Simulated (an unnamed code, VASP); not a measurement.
## Ba2FeMoO6: VASP beside the unnamed code

Aim: how closely do two programs agree when they are given the same cell, functional and k mesh?

Main program and level: unnamed code; plane waves, with VASP 6.6.1 beside it; single point at PBE, DFT+U.

### Step 1. The starting structure

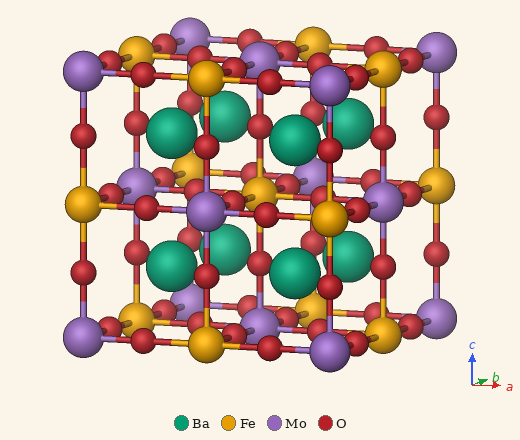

The starting structure, seen slightly off an axis (barium teal, iron orange, molybdenum purple, oxygen red). This picture shows the conventional cell, with its axes. Some periodic images of atoms are drawn too.

### Step 2. VASP: single point, PBE, DFT+U

With cell and atoms fixed, the geometry can't cause a difference; cores, projectors, grids and the points listed under the comparison can.

Lines of VASP's logs that name or quote its potential files are left out.

Input file INCAR:

```
SYSTEM = Ba2FeMoO6
PREC = Normal
ENCUT = 480
EDIFF = 1E-06
NELM = 150
ISMEAR = -1
SIGMA = 0.05
LREAL = .FALSE.
ALGO = Normal
GGA = PE
NBANDS = 49
ISPIN = 2
MAGMOM = 0 0 4 2 0 0 0 0 0 0
LDAU = .TRUE.
LDAUTYPE = 2
LDAUL = -1 2 2 -1
LDAUU = 0 4.5 2 0
LDAUJ = 0 0 0 0
LDAUPRINT = 1
LASPH = .TRUE.
LMAXMIX = 4
LORBIT = 11
LWAVE = .FALSE.
LCHARG = .TRUE.
KPAR = 4
AMIX = 0.2
BMIX = 1E-04
AMIX_MAG = 0.8
BMIX_MAG = 1E-04
```

Input file POSCAR:

```
Ba2FeMoO6
1.0
    0.0000000000      4.0345000000      4.0345000000
    4.0345000000      0.0000000000      4.0345000000
    4.0345000000      4.0345000000      0.0000000000
Ba Fe Mo O
2 1 1 6
Direct
    0.2500000000      0.2500000000      0.2500000000
    0.7500000000      0.7500000000      0.7500000000
    0.5000000000      0.5000000000      0.5000000000
    0.0000000000      0.0000000000      0.0000000000
    0.7568000000      0.2432000000      0.2432000000
    0.2432000000      0.7568000000      0.2432000000
    0.2432000000      0.7568000000      0.7568000000
    0.7568000000      0.2432000000      0.7568000000
    0.2432000000      0.2432000000      0.7568000000
    0.7568000000      0.7568000000      0.2432000000
```

Input file KPOINTS:

```
Automatic mesh
0
Gamma
8 8 8
0 0 0
```

PAW data sets: Ba_sv, Fe, Mo_sv and O (PBE family, release 64).

Launch:

```bash
$ mpirun -np 4 vasp_std
```

Numbers of over 12 decimals in the logs are rounded to 6 here.

Output:

```text
[banner, memory and clock lines left out]
running    4 mpi-ranks, on    1 nodes
 distrk:  each k-point on    1 cores,    4 groups
 distr:  one band on    1 cores,    1 groups

 POSCAR found type information on POSCAR BaFeMoO
 POSCAR found :  4 types and      10 ions
 LDA part: xc-table for (Slater+PW92), standard interpolation
 POSCAR, INCAR and KPOINTS ok, starting setup
 FFT: planning ... GRIDC
 FFT: planning ... GRID_SOFT
 FFT: planning ... GRID
 WAVECAR not read
 entering main loop
       N       E                     dE             d eps       ncg     rms          rms(c)
DAV:   1     0.795945335238E+03    0.79595E+03   -0.37509E+04  5684   0.153E+03
DAV:   2    -0.829856239009E+01   -0.80424E+03   -0.76275E+03  6683   0.415E+02
DAV:   3    -0.857468358340E+02   -0.77448E+02   -0.76336E+02  6935   0.144E+02
DAV:   4    -0.888333433107E+02   -0.30865E+01   -0.30564E+01  8544   0.267E+01
DAV:   5    -0.889199573125E+02   -0.86614E-01   -0.86466E-01  7651   0.376E+00    0.554E+01
DAV:   6    -0.723053046278E+02    0.16615E+02   -0.38433E+01  8093   0.426E+01    0.357E+01
DAV:   7    -0.714112325627E+02    0.89407E+00   -0.17680E+01  8448   0.407E+01    0.285E+01
DAV:   8    -0.710662908771E+02    0.34494E+00   -0.37087E+00  8507   0.223E+01    0.175E+01
DAV:   9    -0.711497366418E+02   -0.83446E-01   -0.64866E-01  6612   0.394E+00    0.121E+01
DAV:  10    -0.711942109443E+02   -0.44474E-01   -0.83684E-01  8059   0.110E+01    0.476E+00
DAV:  11    -0.711402647160E+02    0.53946E-01   -0.27317E-01  7940   0.566E+00    0.185E+00
DAV:  12    -0.711587806908E+02   -0.18516E-01   -0.18849E-02  7526   0.726E-01    0.110E+00
DAV:  13    -0.711751327249E+02   -0.16352E-01   -0.20562E-02  7339   0.978E-01    0.463E-01
DAV:  14    -0.711748150893E+02    0.31764E-03   -0.57086E-03  8238   0.845E-01    0.184E-01
DAV:  15    -0.711750209488E+02   -0.20586E-03   -0.97627E-04  8228   0.260E-01    0.133E-01
DAV:  16    -0.711750618853E+02   -0.40937E-04   -0.40179E-04  8327   0.244E-01    0.551E-02
DAV:  17    -0.711750862924E+02   -0.24407E-04   -0.50718E-05  7363   0.480E-02    0.306E-02
DAV:  18    -0.711750883661E+02   -0.20737E-05   -0.20316E-05  8141   0.373E-02    0.101E-02
DAV:  19    -0.711750892260E+02   -0.85994E-06   -0.89402E-06  7741   0.263E-02
   1 F= -.71175089E+02 E0= -.71169739E+02  d E =-.107007E-01  mag=     4.0002
```

OUTCAR, selected parts (step 2):

```text
ion  position               nearest neighbor table
   1  0.250  0.250  0.250-   5 2.85   8 2.85  10 2.85   6 2.85   7 2.85  10 2.85   7 2.85   8 2.85
                             9 2.85   5 2.85   6 2.85   9 2.85   4 3.49   4 3.49   4 3.49   3 3.49
   2  0.750  0.750  0.750-   7 2.85   8 2.85  10 2.85   5 2.85   6 2.85  10 2.85   5 2.85   8 2.85
                             9 2.85   6 2.85   7 2.85   9 2.85   3 3.49   3 3.49   4 3.49   3 3.49
   3  0.500  0.500  0.500-   5 2.07   6 2.07   7 2.07   8 2.07   9 2.07  10 2.07   1 3.49   1 3.49
                             1 3.49   2 3.49   2 3.49   2 3.49   2 3.49   1 3.49
   4  0.000  0.000  0.000-   5 1.96   6 1.96   7 1.96   8 1.96   9 1.96  10 1.96   2 3.49   2 3.49
                             2 3.49   1 3.49   1 3.49   1 3.49   2 3.49   1 3.49
   5  0.757  0.243  0.243-   4 1.96   3 2.07   1 2.85   2 2.85   2 2.85   1 2.85
   6  0.243  0.757  0.243-   4 1.96   3 2.07   1 2.85   2 2.85   2 2.85   1 2.85
   7  0.243  0.757  0.757-   4 1.96   3 2.07   2 2.85   2 2.85   1 2.85   1 2.85
   8  0.757  0.243  0.757-   4 1.96   3 2.07   2 2.85   2 2.85   1 2.85   1 2.85
   9  0.243  0.243  0.757-   4 1.96   3 2.07   1 2.85   2 2.85   2 2.85   1 2.85
  10  0.757  0.757  0.243-   4 1.96   3 2.07   2 2.85   2 2.85   1 2.85   1 2.85

  LATTYP: Found a face centered cubic cell.
 ALAT       =     8.0690000000

 Subroutine GETGRP returns: Found 48 space group operations
 (whereof 48 operations were pure point group operations)

The static configuration has the point symmetry O_h .

 Found     29 irreducible k-points:

   k-points           NKPTS =     29   k-points in BZ     NKDIM =     29   number of bands    NBANDS=     49

   dimension x,y,z NGX =    32 NGY =   32 NGZ =   32
   dimension x,y,z NGXF=    64 NGYF=   64 NGZF=   64

   ENCUT  =  480.0 eV  35.28 Ry    5.94 a.u.  10.19 10.19 10.19*2*pi/ulx,y,z

   NELECT =      78.0000    total number of electrons

 k-points in reciprocal lattice and weights: Automatic mesh
   0.00000000  0.00000000  0.00000000       0.002
   0.12500000  0.00000000  0.00000000       0.016
   0.25000000  0.00000000  0.00000000       0.016
   0.37500000  0.00000000  0.00000000       0.016
   0.50000000  0.00000000  0.00000000       0.008
   0.12500000  0.12500000  0.00000000       0.012
   0.25000000  0.12500000  0.00000000       0.047
   0.37500000  0.12500000  0.00000000       0.047
   0.50000000  0.12500000  0.00000000       0.047
[...]
-0.37500000  0.50000000  0.12500000       0.023
  -0.25000000  0.50000000  0.25000000       0.012

atom =   3  type =  2  l = 2

 onsite density matrix

spin component  1

  0.9733 -0.0000 -0.0000  0.0000 -0.0000
 -0.0000  0.9733 -0.0000 -0.0000 -0.0000
 -0.0000 -0.0000  1.0354 -0.0000 -0.0000
  0.0000 -0.0000 -0.0000  0.9733 -0.0000
 -0.0000 -0.0000 -0.0000 -0.0000  1.0354

spin component  2

  0.1888  0.0000  0.0000 -0.0000  0.0000
  0.0000  0.1888  0.0000  0.0000  0.0000
  0.0000  0.0000  0.1728 -0.0000  0.0000
 -0.0000  0.0000 -0.0000  0.1888  0.0000
  0.0000  0.0000  0.0000  0.0000  0.1728

 occupancies and eigenvectors

  o =  0.1728  v =  0.0000  0.0000  0.0000  0.0000  0.0000  0.0000  0.0000 -0.0307  0.0000  0.9995      0.0000  0.0000  0.0000  0.0000  0.0000  0.0000  0.0000  0.0000  0.0000  0.0000
  o =  0.1728  v =  0.0000  0.0000  0.0000  0.0000  0.0000  0.0000 -0.0000 -0.9995 -0.0000 -0.0307      0.0000  0.0000  0.0000  0.0000  0.0000  0.0000  0.0000  0.0000  0.0000  0.0000
  o =  0.1888  v =  0.0000  0.0000  0.0000  0.0000  0.0000  0.0000 -0.0392 -0.0000  0.9992 -0.0000      0.0000  0.0000  0.0000  0.0000  0.0000  0.0000  0.0000  0.0000  0.0000  0.0000
  o =  0.1888  v =  0.0000  0.0000  0.0000  0.0000  0.0000  0.0000  0.9992 -0.0000  0.0392 -0.0000      0.0000  0.0000  0.0000  0.0000  0.0000  0.0000  0.0000  0.0000  0.0000  0.0000
  o =  0.1888  v =  0.0000  0.0000  0.0000  0.0000  0.0000  1.0000  0.0000  0.0000  0.0000  0.0000      0.0000  0.0000  0.0000  0.0000  0.0000  0.0000  0.0000  0.0000  0.0000  0.0000
[...]
o =  0.4146  v =  0.0000  0.0000  0.0000  0.0000  0.0000  0.0000 -0.8708  0.0000  0.4916 -0.0000      0.0000  0.0000  0.0000  0.0000  0.0000  0.0000  0.0000  0.0000  0.0000  0.0000
  o =  0.4146  v =  0.0000  0.0000  0.0000  0.0000  0.0000  0.0000 -0.4916 -0.0000 -0.8708  0.0000      0.0000  0.0000  0.0000  0.0000  0.0000  0.0000  0.0000  0.0000  0.0000  0.0000
  o =  0.4146  v =  0.0000  0.0000  0.0000  0.0000  0.0000  1.0000  0.0000  0.0000  0.0000  0.0000      0.0000  0.0000  0.0000  0.0000  0.0000  0.0000  0.0000  0.0000  0.0000  0.0000
  o =  0.4172  v =  0.0000  0.0000  0.0083 -0.0000 -1.0000  0.0000  0.0000  0.0000  0.0000  0.0000      0.0000  0.0000  0.0000  0.0000  0.0000  0.0000  0.0000  0.0000  0.0000  0.0000
  o =  0.4172  v =  0.0000 -0.0000  1.0000  0.0000  0.0083  0.0000  0.0000  0.0000  0.0000  0.0000      0.0000  0.0000  0.0000  0.0000  0.0000  0.0000  0.0000  0.0000  0.0000  0.0000

 average (electrostatic) potential at core
       1 -33.3105       2 -33.3105       3 -46.3387       4 -78.7302       5 -70.0669
       6 -70.0669       7 -70.0669       8 -70.0669       9 -70.0669      10 -70.0669

 E-fermi :   5.6384

 spin component 1
 k-point     1 :       0.0000    0.0000    0.0000
  band No.  band energies     occupation
    ...
     37       3.0569      1.00000
     38       3.0569      1.00000
     39       3.3676      1.00000
     40       3.3676      1.00000
     41       3.3676      1.00000
     42       6.5482      0.00000
     43       6.5482      0.00000
     44       6.5482      0.00000
     45       8.5030      0.00000
     46       8.5030      0.00000
    ...

 k-point     2 :       0.1250    0.0000    0.0000
  band No.  band energies     occupation
    ...
     37       3.1046      1.00000
     38       3.1047      1.00000
     39       3.2837      1.00000
     40       3.2837      1.00000
     41       3.3238      1.00000
     42       6.5615      0.00000
     43       6.5835      0.00000
     44       6.5835      0.00000
     45       8.7224      0.00000
     46       8.7224      0.00000
    ...

 k-point     3 :       0.2500    0.0000    0.0000
  band No.  band energies     occupation
    ...
     37       3.0089      1.00000
     38       3.0089      1.00000
     39       3.2027      1.00000
     40       3.3314      1.00000
     41       3.3314      1.00000
     42       6.5914      0.00000
     43       6.6412      0.00000
     44       6.6412      0.00000
     45       9.3078      0.00000
     46       9.3078      0.00000
    ...

 k-point     4 :       0.3750    0.0000    0.0000
  band No.  band energies     occupation
    ...
     37       2.7949      1.00000
     38       2.7949      1.00000
     39       3.0361      1.00000
     40       3.5375      1.00000
     41       3.5375      1.00000
     42       6.6185      0.00000
     43       6.6735      0.00000
     44       6.6735      0.00000
     45      10.0661      0.00000
     46      10.0661      0.00000
    ...

 k-point     5 :       0.5000    0.0000    0.0000
  band No.  band energies     occupation
    ...
     37       2.6999      1.00000
     38       2.6999      1.00000
     39       2.9199      1.00000
     40       3.6323      1.00000
     41       3.6323      1.00000
     42       6.6290      0.00000
     43       6.6813      0.00000
     44       6.6813      0.00000
     45      10.3398      0.00000
     46      10.3398      0.00000
    ...

 k-point     6 :       0.1250    0.1250    0.0000
  band No.  band energies     occupation
    ...
     37       2.9783      1.00000
     38       3.0734      1.00000
     39       3.2348      1.00000
     40       3.2348      1.00000
     41       3.3549      1.00000
     42       6.5117      0.00000
     43       6.6295      0.00000
     44       6.6295      0.00000
     45       8.7797      0.00000
     46       8.8013      0.00000
    ...

  Total        3.6154335      3.6154335      3.6154335      0.0000000      0.0000000      0.0000000
  in kB       44.1033735     44.1033735     44.1033735      0.0000000      0.0000000      0.0000000
  external PRESSURE =      44.1033735 kB  Pullay stress =       0.0000000 kB

  energy-cutoff  :      480.00
  volume of cell :      131.34
      direct lattice vectors                 reciprocal lattice vectors
     0.000000000  4.034500000  4.034500000    -0.123931094  0.123931094  0.123931094
     4.034500000  0.000000000  4.034500000     0.123931094 -0.123931094  0.123931094
     4.034500000  4.034500000  0.000000000     0.123931094  0.123931094 -0.123931094

 POSITION                                       TOTAL-FORCE (eV/Angst)
 -----------------------------------------------------------------------------------
      2.01725      2.01725      2.01725        -0.000000     -0.000000      0.000000
      6.05175      6.05175      6.05175         0.000000     -0.000000      0.000000
      4.03450      4.03450      4.03450        -0.000000     -0.000000      0.000000
      0.00000      0.00000      0.00000        -0.000000     -0.000000      0.000000
      1.96238      4.03450      4.03450         0.114721     -0.000000      0.000000
      4.03450      1.96238      4.03450        -0.000000      0.114721      0.000000
      6.10662      4.03450      4.03450        -0.114721     -0.000000      0.000000
      4.03450      6.10662      4.03450        -0.000000     -0.114721      0.000000
      4.03450      4.03450      1.96238        -0.000000     -0.000000      0.114721
      4.03450      4.03450      6.10662        -0.000000     -0.000000     -0.114721
 -----------------------------------------------------------------------------------
    total drift:                               -0.000000     -0.000000     -0.000000

  FREE ENERGIE OF THE ION-ELECTRON SYSTEM (eV)
  ---------------------------------------------------
  free  energy   TOTEN  =       -71.1750892260 eV

  energy  without entropy=      -71.1643885461  energy(sigma->0) =      -71.16973889

 total charge
# of ion       s       p       d       tot
------------------------------------------
    1        2.005   5.646   0.312   7.963
    2        2.005   5.646   0.312   7.963
    3        0.327   0.456   5.879   6.661
    4        2.367   6.346   3.539  12.252
    5        1.568   3.465   0.000   5.033
    6        1.568   3.465   0.000   5.033
    7        1.568   3.465   0.000   5.033
    8        1.568   3.465   0.000   5.033
    9        1.568   3.465   0.000   5.033
   10        1.568   3.465   0.000   5.033
--------------------------------------------------
tot         16.111  38.886  10.041  65.038

 magnetization (x)
# of ion       s       p       d       tot
------------------------------------------
    1       -0.000   0.000  -0.006  -0.007
    2       -0.000   0.000  -0.006  -0.007
    3        0.018   0.021   4.074   4.113
    4        0.002   0.003  -0.508  -0.502
    5        0.006   0.068   0.000   0.074
    6        0.006   0.068   0.000   0.074
    7        0.006   0.068   0.000   0.074
    8        0.006   0.068   0.000   0.074
    9        0.006   0.068   0.000   0.074
   10        0.006   0.068   0.000   0.074
--------------------------------------------------
tot          0.054   0.432   3.553   4.039

[... 6 further parts left out ...]
```

The run ends at a pressure of 4.41 GPa, with forces up to 0.11 eV/Å.

[end of part 1 of 2]

[Lines on the potential files, build, host, timing and source positions are cut from VASP's logs without a mark.]

[Logs are printed without paths, hosts, clocks, repeated set-up lines and the standing remarks that a program may print on its own settings, such as how far it seeks lower states.]

[Hosts, paths, dates, database ids (printed as entryN), source tags and the programs' standing remarks are cut or masked in the printed files.]
